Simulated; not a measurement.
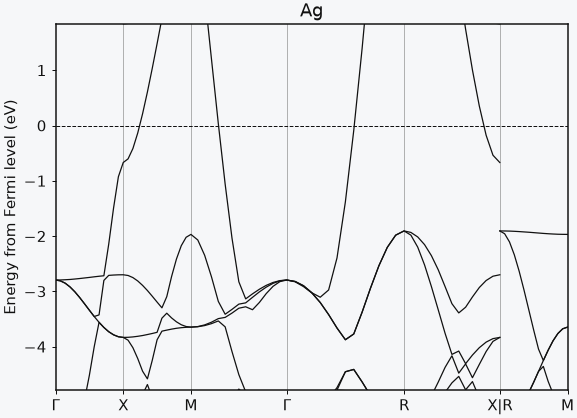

Band structure. Energies are counted from the Fermi level.

The material is Ag, space group Pm-3m (No. 221), 1 atom in the cell.

DFT PBE+D3(BJ), scalar-relativistic, plane waves, PAW, no spin polarisation, 20×20×20 k mesh, 420 eV cutoff, Gaussian smearing of 0.1 eV.

### Metal, semiconductor or insulator?

A metal: 1 band crosses the Fermi level along this path.

### On which lines of the path do bands cross the Fermi level?

Bands cross the Fermi level on X–M, M–Γ, Γ–R and R–X, and not on Γ–X and R–M.

The structure is an invented one, so it need not be a known or stable phase.

The PBE+D3(BJ) single point behind this took 28 s of wall time on one thread of Intel Xeon at 2.5 GHz (Skylake/Cascade Lake), with a peak memory of 0.38 GiB. The host was shared with other jobs. The program was a development build.
